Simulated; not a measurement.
**P_O in MgO (Fm-3m), charge +1**

How does the lattice of MgO (Fm-3m) respond to P_O at charge +1, and which states lie at the filling edge? The model is a cell of 54 host atoms with 1 O taken out and 1 P put in.

Calculated with an electronic-structure code; plane-wave PAW DFT, r2SCAN; relaxation and single points of a defect supercell at fixed charge in a uniform background.

## 1. Set-up

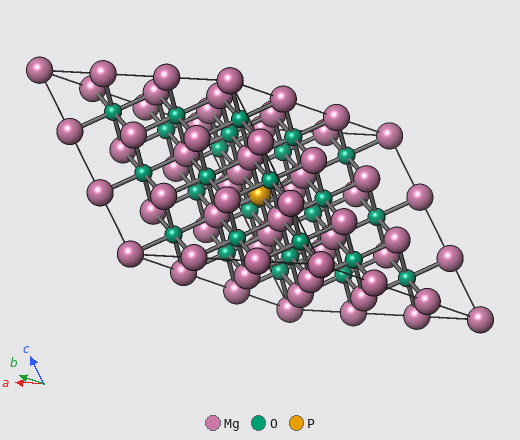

The cell as given, from a free direction (magnesium pink, oxygen teal, phosphorus orange). Bonds to atoms that aren't drawn are left out. Some periodic images of atoms are drawn too.

The cell holds 54 atoms: 27 Mg, 26 O and 1 P. Cell: a = 8.925 Å, b = 8.925 Å, c = 8.925 Å, α = 60.0°, β = 60.0°, γ = 60.0°. It derives from MgO (space group Fm-3m). Nearest the centre at fractional (0.500, 0.500, 0.500): P28 at 0.00 Å, Mg51 at 2.10 Å, Mg47 at 2.10 Å, Mg35 at 2.10 Å, Mg45 at 2.10 Å, Mg29 at 2.10 Å, Mg33 at 2.10 Å, O30 at 2.98 Å. The cell carries charge +1.

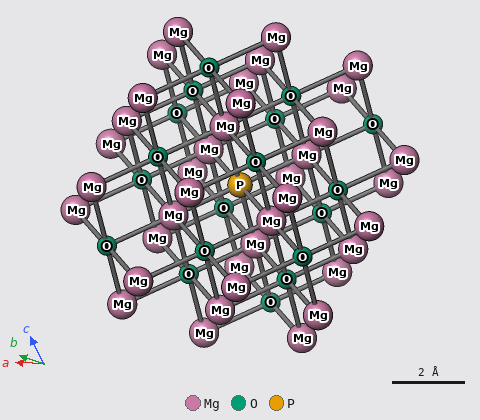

The atoms within 5 Å of the centre.

Known beforehand: the electronic dielectric constant, 3.24, and the static one, 10.37, from a response run on this crystal (DFPT, PBEsol) at that run's own cell.

The cell's shortest repeat is 8.9 Å.

Spin is on, and the cell's moment is fixed at 2 μB.

## 2. Relaxing the atoms, r2SCAN

Each atom starts 0.05 Å or so off its site in a random direction: a symmetric start keeps its symmetry, and would miss off-centre moves and Jahn–Teller distortions. Forces are taken at one point at (¼, ¼, ¼). The cell holds 1 electron fewer than the neutral one, with a uniform background that keeps it neutral on the whole. The moment is locked at 2 μB to get this spin state; other moments, where tried, are runs of their own.

File qp1_M2.relax/input.yaml:

```yaml
crystal:
  lattice:
    - [0.0, 6.31124291, 6.31124291]
    - [6.31124291, 0.0, 6.31124291]
    - [6.31124291, 6.31124291, 0.0]
  atoms:
    - { symbol: Mg, position: [0.0, 0.0, 0.0] }
    - { symbol: O, position: [0.16666667, 0.16666667, 0.16666667] }
    - { symbol: Mg, position: [0.0, 0.0, 0.33333333] }
    - { symbol: O, position: [0.16666667, 0.16666667, 0.5] }
    - { symbol: Mg, position: [0.0, 0.0, 0.66666667] }
    - { symbol: O, position: [0.16666667, 0.16666667, 0.83333333] }
    - { symbol: Mg, position: [0.0, 0.33333333, 0.0] }
    - { symbol: O, position: [0.16666667, 0.5, 0.16666667] }
    - { symbol: Mg, position: [0.0, 0.33333333, 0.33333333] }
    - { symbol: O, position: [0.16666667, 0.5, 0.5] }
    - { symbol: Mg, position: [0.0, 0.33333333, 0.66666667] }
    - { symbol: O, position: [0.16666667, 0.5, 0.83333333] }
    - { symbol: Mg, position: [0.0, 0.66666667, 0.0] }
    - { symbol: O, position: [0.16666667, 0.83333333, 0.16666667] }
    - { symbol: Mg, position: [0.0, 0.66666667, 0.33333333] }
    - { symbol: O, position: [0.16666667, 0.83333333, 0.5] }
    - { symbol: Mg, position: [0.0, 0.66666667, 0.66666667] }
    - { symbol: O, position: [0.16666667, 0.83333333, 0.83333333] }
    - { symbol: Mg, position: [0.33333333, 0.0, 0.0] }
    - { symbol: O, position: [0.5, 0.16666667, 0.16666667] }
    - { symbol: Mg, position: [0.33333333, 0.0, 0.33333333] }
    - { symbol: O, position: [0.5, 0.16666667, 0.5] }
    - { symbol: Mg, position: [0.33333333, 0.0, 0.66666667] }
    - { symbol: O, position: [0.5, 0.16666667, 0.83333333] }
    - { symbol: Mg, position: [0.33333333, 0.33333333, 0.0] }
    - { symbol: O, position: [0.5, 0.5, 0.16666667] }
    - { symbol: Mg, position: [0.33333333, 0.33333333, 0.33333333] }
    - { symbol: P, position: [0.5, 0.5, 0.5] }
    - { symbol: Mg, position: [0.33333333, 0.33333333, 0.66666667] }
    - { symbol: O, position: [0.5, 0.5, 0.83333333] }
    - { symbol: Mg, position: [0.33333333, 0.66666667, 0.0] }
    - { symbol: O, position: [0.5, 0.83333333, 0.16666667] }
    - { symbol: Mg, position: [0.33333333, 0.66666667, 0.33333333] }
    - { symbol: O, position: [0.5, 0.83333333, 0.5] }
    - { symbol: Mg, position: [0.33333333, 0.66666667, 0.66666667] }
    - { symbol: O, position: [0.5, 0.83333333, 0.83333333] }
    - { symbol: Mg, position: [0.66666667, 0.0, 0.0] }
    - { symbol: O, position: [0.83333333, 0.16666667, 0.16666667] }
    - { symbol: Mg, position: [0.66666667, 0.0, 0.33333333] }
    - { symbol: O, position: [0.83333333, 0.16666667, 0.5] }
    - { symbol: Mg, position: [0.66666667, 0.0, 0.66666667] }
    - { symbol: O, position: [0.83333333, 0.16666667, 0.83333333] }
    - { symbol: Mg, position: [0.66666667, 0.33333333, 0.0] }
    - { symbol: O, position: [0.83333333, 0.5, 0.16666667] }
    - { symbol: Mg, position: [0.66666667, 0.33333333, 0.33333333] }
    - { symbol: O, position: [0.83333333, 0.5, 0.5] }
    - { symbol: Mg, position: [0.66666667, 0.33333333, 0.66666667] }
    - { symbol: O, position: [0.83333333, 0.5, 0.83333333] }
    - { symbol: Mg, position: [0.66666667, 0.66666667, 0.0] }
    - { symbol: O, position: [0.83333333, 0.83333333, 0.16666667] }
    - { symbol: Mg, position: [0.66666667, 0.66666667, 0.33333333] }
    - { symbol: O, position: [0.83333333, 0.83333333, 0.5] }
    - { symbol: Mg, position: [0.66666667, 0.66666667, 0.66666667] }
    - { symbol: O, position: [0.83333333, 0.83333333, 0.83333333] }
  host:
    repeats: [3, 3, 3]
    atoms:
      - { symbol: Mg, position: [0.0, 0.0, 0.0] }
      - { symbol: O, position: [0.5, 0.5, 0.5] }
total_charge: 1
basis:
  ecutwfc: 500
  xc_grid: 2
hamiltonian:
  xc: r2scan
  pseudopotentials: { kind: paw, paw: { folder: soft_1 } }
kpoints:
  mp_grid: { grid: [1, 1, 1], shift: [0.25, 0.25, 0.25] }
magnetization:
  spin_polarized: true
  initial_magnetization: 2
  spin_locking: { lock_magnetization: hard }
scf:
  occupations: { method: fixed }
  max_iter: 100
output:
  forces: true
  charged_corrections:
    epsilon: 3.24
    static_epsilon: 10.37
    defect_position: [0.5, 0.5, 0.5]
relax:
  f_tol: 0.02
  max_steps: 80
  random_displacement: { amplitude: 0.05, seed: 9500 }
checkpoint:
  write: "../qp1_M2.relax.run"
  compress: false
  write_wavefunctions: true
  write_every: 100000
```

Started as:

```console
$ dft run input.yaml --threads 4 --pin off --max-ram 7536MiB --backend cpu --events-out ev --progress --plain --runs-dir out
```

Numbers of over 12 decimals in the logs are rounded to 6 here.

What it wrote:

```text
[... repeated set-up lines and file paths are left out, and long positions are rounded to six places ...]
Warning: This run holds its total moment fixed (magnetization.spin_locking.lock_magnetization: hard) and mixes its density by anderson or broyden (scf.mixing.algorithm, typed or taken by auto). [...]
Engine: dft, aarch64-unknown-linux-gnu
Pseudopotentials: kind: paw
Pseudopotential: Mg, paw, valence charge 10, recommended cutoff 500 eV (meta_gga), soft_1/Mg.paw
Pseudopotential: O, paw, valence charge 6, recommended cutoff 500 eV (meta_gga), soft_1/O.paw
Pseudopotential: P, paw, valence charge 5, recommended cutoff 500 eV (meta_gga), soft_1/P.paw
Functional definition: r2SCAN
  parameter k0 = 0.174
  parameter k1 = 0.065
  parameter a1 = 4.9479
  exchange = r2scan_x(k0 = k0, k1 = k1, a1 = a1)
  correlation = r2scan_c
Crystal: 54 atoms, lattice volume = 502.776 Å³
Basis set: ecut = 500 eV, 12675 PW (Γ), exchange–correlation on 144×144×144 points (8 copies of the dense FFT grid, shifted against one another)
Bands: 270, of which v1, the nominal top of the filled ones, is band 215 counted from 1 (214 counted from 0)
Symmetry: 1 space group operations
k-points: 1
Non-local potential: Mg, projectors of the file, l = 0: 3, l = 1: 2, l = 2: 1
Non-local potential: O, projectors of the file, l = 0: 2, l = 1: 2, l = 2: 1
Non-local potential: P, projectors of the file, l = 0: 2, l = 1: 2, l = 2: 1
PAW form: soft (Blöchl's): semilocal exchange-correlation on the pseudo side does not see the compensation charge
PAW frozen core: Mg, regenerated for the run's functional (the file was generated under x = pbe(κ = 0.804, μ = 0.219515), c = pbe(β = 0.066725))
PAW frozen core: O, regenerated for the run's functional (the file was generated under x = pbe(κ = 0.804, μ = 0.219515), c = pbe(β = 0.066725))
PAW frozen core: P, regenerated for the run's functional (the file was generated under x = pbe(κ = 0.804, μ = 0.219515), c = pbe(β = 0.066725))
PAW one-centre angular grid: Mg, 302 points (default); XC on 224 Gauss nodes
PAW one-centre angular grid: O, 302 points (default); XC on 160 Gauss nodes
PAW one-centre angular grid: P, 302 points (default); XC on 160 Gauss nodes
Initial density: superposition of atomic densities (chi_scale 0.1, normalization cell, long waves kept (reshape's long-wave potential 0.34 eV rms))
Starting moments: Σ|m| = 2 μB on 54 of 54 sites
Initial wavefunctions: pseudopotential atomic-orbital guess
Functional: x = r2scan, c = r2scan; τ floored in thin density (d = 2e-4 eV/Å³)
SCF iter   1: F=—  HF=-67634.246321 eV  |F-HF|=—  |Δ(HF+E_count)|=         —  Δρ=4.84e-2 (↑4.00e-2 ↓4.84e-2)  dr2=3.51e1  dr2_τ=4.17e-1  dr2_m=2.85e-1  M=2.000 μB ∫|m|=2.055 μB  β_m=1.20  ethr=3.10e-3  ⟨swp⟩=6.0  Hψ=1682  notcnv=0  defer=100
preconditioner: auto → Resta (q_TF=auto, 2.658 Å⁻¹)  ε∞=3.1  [insulator: Δε(μ)=0.282 eV  Ē_g=16.574 eV  n_scr=168 (ndim 8)  ℏωp=24.2 eV  f_vac=0.000  ε∞_Penn≈3.1]
spin=Collinear: Resta preconditioning applied to the charge; magnetization (m = ρ↑ − ρ↓) channel mixes plain (no charge-response kernel on spin).
SCF iter   2: F=—  HF=-67636.264047 eV  |F-HF|=—  |Δ(HF+E_count)|=    2.02e0  Δρ=3.10e-2 (↑3.09e-2 ↓3.10e-2)  dr2=1.42e1  dr2_τ=1.12e-1  dr2_m=2.68e-1  M=2.000 μB ∫|m|=2.298 μB  β_m=1.20  ethr=3.10e-3  ⟨swp⟩=3.5  Hψ=1014  notcnv=0  defer=105  κ⁻¹=1.0e0(r=1)
SCF iter   3: F=—  HF=-67638.841293 eV  |F-HF|=—  |Δ(HF+E_count)|=    2.58e0  Δρ=1.91e-2 (↑1.70e-2 ↓1.91e-2)  dr2=4.25e0  dr2_τ=5.29e-2  dr2_m=1.49e-1  M=2.000 μB ∫|m|=2.459 μB  β_m=1.20  ethr=3.10e-3  ⟨swp⟩=3.0  Hψ=855  notcnv=0  defer=104  κ⁻¹=2.8e-1(r=2)
SCF iter   4: F=—  HF=-67640.193092 eV  |F-HF|=—  |Δ(HF+E_count)|=    1.35e0  Δρ=1.19e-2 (↑1.19e-2 ↓1.17e-2)  dr2=2.09e0  dr2_τ=2.32e-2  dr2_m=4.12e-3  M=2.000 μB ∫|m|=2.340 μB  β_m=1.20  ethr=9.88e-4  ⟨swp⟩=2.5  Hψ=679  notcnv=0  defer=105  κ⁻¹=4.6e-2(r=3)
SCF iter   5: F=—  HF=-67641.145648 eV  |F-HF|=—  |Δ(HF+E_count)|=   9.53e-1  Δρ=5.69e-3 (↑5.24e-3 ↓5.69e-3)  dr2=3.44e-1  dr2_τ=8.38e-3  dr2_m=9.56e-3  M=2.000 μB ∫|m|=2.239 μB  β_m=1.20  ethr=4.86e-4  ⟨swp⟩=3.0  Hψ=700  notcnv=0  defer=106  κ⁻¹=1.7e-2(r=4)
SCF iter   6: F=—  HF=-67641.399382 eV  |F-HF|=—  |Δ(HF+E_count)|=   2.54e-1  Δρ=2.94e-3 (↑2.45e-3 ↓2.94e-3)  dr2=8.14e-2  dr2_τ=1.52e-3  dr2_m=2.32e-3  M=2.000 μB ∫|m|=2.235 μB  β_m=1.20  ethr=8.00e-5  ⟨swp⟩=3.0  Hψ=870  notcnv=0  defer=106  κ⁻¹=3.1e-3(r=5)
SCF iter   7: F=—  HF=-67641.417896 eV  |F-HF|=—  |Δ(HF+E_count)|=   1.85e-2  Δρ=1.65e-3 (↑1.44e-3 ↓1.65e-3)  dr2=2.60e-2  dr2_τ=3.40e-4  dr2_m=7.06e-4  M=2.000 μB ∫|m|=2.236 μB  β_m=1.20  ethr=1.89e-5  ⟨swp⟩=3.5  Hψ=632  notcnv=0  defer=106  κ⁻¹=7.2e-4(r=6)
SCF iter   8: F=—  HF=-67641.425370 eV  |F-HF|=—  |Δ(HF+E_count)|=   7.47e-3  Δρ=1.07e-3 (↑7.73e-4 ↓1.07e-3)  dr2=1.48e-2  dr2_τ=7.68e-5  dr2_m=2.98e-4  M=2.000 μB ∫|m|=2.231 μB  β_m=1.20  ethr=6.05e-6  ⟨swp⟩=3.0  Hψ=698  notcnv=0  defer=106  κ⁻¹=1.7e-4(r=7)
SCF iter   9: F=—  HF=-67641.427110 eV  |F-HF|=—  |Δ(HF+E_count)|=   1.74e-3  Δρ=7.56e-4 (↑5.33e-4 ↓7.56e-4)  dr2=7.97e-3  dr2_τ=2.36e-5  dr2_m=1.46e-4  M=2.000 μB ∫|m|=2.227 μB  β_m=1.20  ethr=3.44e-6  ⟨swp⟩=3.0  Hψ=712  notcnv=0  defer=106  κ⁻¹=4.1e-5(r=8)
SCF iter  10: F=—  HF=-67641.427784 eV  |F-HF|=—  |Δ(HF+E_count)|=   6.75e-4  Δρ=5.13e-4 (↑3.84e-4 ↓5.13e-4)  dr2=3.88e-3  dr2_τ=9.55e-6  dr2_m=6.84e-5  M=2.000 μB ∫|m|=2.227 μB  β_m=1.20  ethr=1.85e-6  ⟨swp⟩=2.5  Hψ=729  notcnv=0  defer=106  κ⁻¹=2.9e-5(r=8)
SCF iter  11: F=—  HF=-67641.427508 eV  |F-HF|=—  |Δ(HF+E_count)|=   2.77e-4  Δρ=2.88e-4 (↑2.73e-4 ↓2.88e-4)  dr2=1.42e-3  dr2_τ=5.84e-6  dr2_m=4.13e-5  M=2.000 μB ∫|m|=2.227 μB  β_m=1.20  ethr=9.03e-7  ⟨swp⟩=2.5  Hψ=703  notcnv=0  defer=106  κ⁻¹=1.3e-4(r=8)
SCF iter  12: F=—  HF=-67641.427629 eV  |F-HF|=—  |Δ(HF+E_count)|=   1.21e-4  Δρ=2.42e-4 (↑1.58e-4 ↓2.42e-4)  dr2=4.91e-4  dr2_τ=4.41e-6  dr2_m=5.22e-5  M=2.000 μB ∫|m|=2.227 μB  β_m=1.20  ethr=3.31e-7  ⟨swp⟩=3.0  Hψ=717  notcnv=0  defer=106  κ⁻¹=1.1e-4(r=8)
SCF iter  13: F=—  HF=-67641.427908 eV  |F-HF|=—  |Δ(HF+E_count)|=   2.79e-4  Δρ=2.09e-4 (↑8.53e-5 ↓2.09e-4)  dr2=2.83e-4  dr2_τ=2.74e-6  dr2_m=4.30e-5  M=2.000 μB ∫|m|=2.228 μB  β_m=1.20  ethr=1.14e-7  ⟨swp⟩=3.0  Hψ=838  notcnv=0  defer=106  κ⁻¹=2.1e-4(r=8)
SCF iter  14: F=—  HF=-67641.428103 eV  |F-HF|=—  |Δ(HF+E_count)|=   1.95e-4  Δρ=1.94e-4 (↑6.19e-5 ↓1.94e-4)  dr2=2.37e-4  dr2_τ=2.22e-6  dr2_m=3.69e-5  M=2.000 μB ∫|m|=2.228 μB  β_m=1.20  ethr=6.57e-8  ⟨swp⟩=3.0  Hψ=917  notcnv=0  defer=106  κ⁻¹=2.1e-4(r=8)
[...]
relax step   4: F+E_penalty+E_count = -67646.03912353 eV  Δ(F+E_penalty+E_count) = -6.358e-1 eV  max|allowed force component| = 2.118e-1 eV/Å  Δτ_max = 0.0959 Å  (12 SCF iters, accepted)
relax step   5: F+E_penalty+E_count = -67646.05262575 eV  Δ(F+E_penalty+E_count) = -1.350e-2 eV  max|allowed force component| = 1.325e-1 eV/Å  Δτ_max = 0.0269 Å  (10 SCF iters, dr2 threshold 2.80e-6 eV, accepted)
relax step   6: F+E_penalty+E_count = -67646.06145802 eV  Δ(F+E_penalty+E_count) = -8.832e-3 eV  max|allowed force component| = 1.448e-2 eV/Å  Δτ_max = 0.0099 Å  (8 SCF iters, dr2 threshold 1.10e-6 eV, accepted)
iter 1 solved again at ethr=1.11e-10 eV; its pass at ethr=3.10e-3 eV (dr2=4.75e-7 eV) is discarded
SCF iter   1: F=—  HF=-67646.061458 eV  |F-HF|=—  |Δ(HF+E_count)|=         —  Δρ=5.66e-6 (↑5.11e-6 ↓5.66e-6)  dr2=4.75e-7  dr2_τ=2.32e-9  dr2_m=3.01e-9  M=2.000 μB ∫|m|=2.223 μB  β_m=1.20  ethr=1.11e-10  ⟨swp⟩=1.0  Hψ=1312  notcnv=0  defer=102
SCF iter   2: F=—  HF=-67646.061458 eV  |F-HF|=—  |Δ(HF+E_count)|=   2.38e-8  Δρ=4.04e-6 (↑4.04e-6 ↓3.85e-6)  dr2=2.59e-7  dr2_τ=1.18e-9  dr2_m=1.57e-10  M=2.000 μB ∫|m|=2.223 μB  β_m=1.20  ethr=1.11e-10  ⟨swp⟩=2.0  Hψ=600  notcnv=0  defer=102  κ⁻¹=1.0e0(r=1)
SCF iter   3: F=—  HF=-67646.061458 eV  |F-HF|=—  |Δ(HF+E_count)|=   3.63e-8  Δρ=1.20e-6 (↑7.62e-7 ↓1.20e-6)  dr2=1.16e-8  dr2_τ=1.82e-10  dr2_m=1.59e-9  M=2.000 μB ∫|m|=2.223 μB  β_m=1.20  ethr=2.33e-11  ⟨swp⟩=2.0  Hψ=1579  notcnv=0  κ⁻¹=1.9e-2(r=2)
SCF iter   4: F=-67646.061458 eV  HF=-67646.061458 eV  |F-HF|=5.68e-10  |Δ(HF+E_count)|=   8.12e-9  Δρ=9.65e-7 (↑6.02e-7 ↓9.65e-7)  dr2=1.04e-8  dr2_τ=5.96e-11  dr2_m=3.90e-10  M=2.000 μB ∫|m|=2.223 μB  ethr=2.69e-12  ⟨swp⟩=3.0  Hψ=1140  notcnv=0
SCF 7 converged in 4 iterations: F = -67646.061458 eV  dr2 = 1.04e-8
relax step   7: F+E_penalty+E_count = -67646.06145811 eV  Δ(F+E_penalty+E_count) = -8.525e-8 eV  max|allowed force component| = 1.453e-2 eV/Å  Δτ_max = 0.0000 Å  (4 SCF iters, accepted)
NSCF: frozen V_eff on 1 k-points
the band table was solved once a step of the walk had ended and its energy, with any forces and stress, was formed, with the checks that follow a solve (2282 applications of the Hamiltonian). They found nothing against the state; [...]
iter 1 solved again at ethr=2.41e-12 eV; its pass at ethr=3.10e-3 eV (dr2=1.04e-8 eV) is discarded
SCF iter   1: F=—  HF=-67646.061458 eV  |F-HF|=—  |Δ(HF+E_count)|=         —  Δρ=9.66e-7 (↑6.01e-7 ↓9.66e-7)  dr2=1.04e-8  dr2_τ=5.97e-11  dr2_m=3.93e-10  M=2.000 μB ∫|m|=2.223 μB  β_m=1.20  ethr=2.41e-12  ⟨swp⟩=3.0  Hψ=1936  notcnv=0
SCF iter   2: F=-67646.061458 eV  HF=-67646.061458 eV  |F-HF|=9.02e-10  |Δ(HF+E_count)|=   2.52e-9  Δρ=8.27e-7 (↑5.45e-7 ↓8.27e-7)  dr2=8.76e-9  dr2_τ=3.47e-11  dr2_m=1.55e-10  M=2.000 μB ∫|m|=2.223 μB  ethr=2.41e-12  ⟨swp⟩=3.0  Hψ=1061  notcnv=0
SCF 8 converged in 2 iterations: F = -67646.061458 eV  dr2 = 8.76e-9
NSCF: frozen V_eff on 1 k-points
the band table was solved once a step of the walk had ended and its energy, with any forces and stress, was formed, with the checks that follow a solve (1596 applications of the Hamiltonian). They found nothing against the state; [...]
SCF converged after 2 iterations
Stability not checked: this state was not tested for a lower state beside it, because the mixer in use, unlike msr1, does not test its closes by its own steps (another_mixer; see scf.mixing.algorithm and scf.lower_state_search)
Magnetization: 2.0000 μB (216.0000 up, 214.0000 down)
Absolute magnetization: 2.2157 μB (∫|ρ↑−ρ↓|, with the PAW one-centre terms)
Spin contamination: 0.0089 ħ² per cell (⟨S²⟩ above its minimum at these occupations)
Per-site moments (μB) at R_I (Å): [(-2.5737961757616134e-5, 0.848535), (-0.00130919, 0.864158), (0.000142641, 0.861774), [... 51 left out ...]
Free energy (F): -67646.061458 eV
Harris-Foulkes:  -67646.061458 eV  (|F-HF|=9.02e-10)
Internal energy: -67646.061458 eV  (E = F + TS)
E sigma→0 (E₀):  -67646.061458 eV
Fermi energy:    9.134483 (↑ 8.786556, ↓ 9.134483) eV
--- Per-component energies (eV) ---
  E_band       = -8327.489842
  E_kinetic    = 6506.688741
  E_local      = -45871.916511  (includes V_loc(G=0)·N_el)
  E_nonlocal   = 6642.475974
  E_hartree    = 15345.728833
  E_xc         = -2658.256272
  E_vxc        = -3795.617117  (∫ρ·V_xc dr)
  E_paw        = -13067.561963  (= ΣΔE_a)
  E_vpaw       = -2741.036899  (= ΣTr[D̂ρ^β])
  E_aug_tail   = 0.007032  (compensation charges beyond the density's cutoff)
  E_vtau       = 240.451112  (kinetic-family band-sum trace: ∫τ·v_τ [+ j·A + Jᵃ·Aᵃ] dr)
  E_ewald      = -34541.598363
  E_core_change = -1.628929  (= ΣΔE_core)
  E_smearing   = -0.000000  (= −TS)
  E_closure    = -0.000000  (closes the sum)
  E_deformation_potential = 18.625769  (in the stress; not in F)
  Σ components = -67646.061458   (vs F -67646.061458, Δ=0.00e0)
--- Forces (eV/Å), atoms counted from 1 ---
  atom   1  Mg     0.00369519    -0.00308317     0.00890733
  atom   2  O      0.00782690     0.00240916     0.00449585
  [... 9 atoms left out ...]
  atom  12  O     -0.00491787    -0.00125495     0.00543627
  [... 15 atoms left out ...]
  atom  28  P     -0.00310251    -0.00537657     0.00643501
  atom  29  Mg     0.01158272     0.00848856     0.00430151
  atom  30  O      0.00274335    -0.00427374     0.00279271
  [... 1 atom left out ...]
  atom  32  O      0.00467177    -0.00854494     0.00857953
  atom  33  Mg     0.00308321     0.00957216    -0.00133944
  [... 1 atom left out ...]
  atom  35  Mg    -0.01062791     0.00734090    -0.00245214
  [... 9 atoms left out ...]
  atom  45  Mg     0.00797791     0.00271171     0.00560903
  [... 1 atom left out ...]
  atom  47  Mg    -0.00157238     0.00581545    -0.00580795
  [... 3 atoms left out ...]
  atom  51  Mg     0.00513939     0.00435583    -0.01366265
  [... 3 atoms left out ...]
  max |Σ_I F_I| component: 1.42e-2 eV/Å
--- Charged-cell corrections in eV (Makov–Payne, q = +1.000 e, ε = 10.370) ---
  F (periodic)     = -67646.061458  (uncorrected; the corrections below are reported, never added to it)
  E_corr1          = +0.252188  (monopole, q²α_M/2εL)
  F Makov-Payne    = -67645.809270  (F + E_corr1; no measured alignment; for a localised charge, not one spread in a band: unchecked)
  no potential alignment in this run, which stands beside a crystal: run the host's input off dft write-host-input, and read the two finished runs by dft place-levels (neither reads a slab, a wire or a sheet, whose cell leaves a vacuum)
--- Band table (eV) ---
  k-point 0 ↑: bands = ["-67.0594", "-67.0589", "-67.0583", "-67.0581", [... 262 left out ...] "21.4963", "21.4981", "21.5131", "21.6551"]
  k-point 0 ↓: bands = ["-67.0557", "-67.0552", "-67.0546", "-67.0543", [... 262 left out ...] "21.5073", "21.5090", "21.5431", "21.6914"]
--- Relaxed structure (7 steps of the walk, 6 accepted, 0 SCFs on fresh bases) ---
  F+E_penalty+E_count = -67646.06145811 eV   max|allowed force component| = 1.453e-2 eV/Å
  atoms:
    - { symbol: Mg, position: [-0.000311, 0.000540, -0.000115] }
    - { symbol: O, position: [0.165809, 0.166577, 0.165810] }
    [... 9 atoms left out ...]
    - { symbol: O, position: [0.166482, 0.500617, 0.833049] }
    [... 15 atoms left out ...]
    - { symbol: P, position: [0.499622, 0.500540, 0.500002] }
    - { symbol: Mg, position: [0.315577, 0.316374, 0.677433] }
    - { symbol: O, position: [0.500405, 0.501292, 0.838123] }
    [... 1 atom left out ...]
    - { symbol: O, position: [0.499773, 0.833583, 0.166783] }
    - { symbol: Mg, position: [0.315656, 0.678420, 0.315634] }
    [... 1 atom left out ...]
    - { symbol: Mg, position: [0.321811, 0.684917, 0.683883] }
    [... 9 atoms left out ...]
    - { symbol: Mg, position: [0.677442, 0.316501, 0.315688] }
    [... 1 atom left out ...]
    - { symbol: Mg, position: [0.683873, 0.322916, 0.683882] }
    [... 3 atoms left out ...]
    - { symbol: Mg, position: [0.683866, 0.684743, 0.321885] }
    [... 3 atoms left out ...]
```

Wall time 4 min (4 threads of Arm Neoverse V1, shared host); peak memory 2.4 GiB; 16 min of CPU time.

(Continued in part 2 of 2.)

[Logs are printed without paths, hosts, clocks, repeated set-up lines and the standing remarks that a program may print on its own settings, such as how far it seeks lower states.]

[Hosts, paths, dates, database ids (printed as entryN), source tags and the programs' standing remarks are cut or masked in the printed files.]

[A defect's name tells the site on which it was built; relaxed atoms can leave that site.]

[For some hosts the program warned that the k-mesh of the response run may be too coarse for force constants and the static dielectric constant; such warnings are not shown here.]
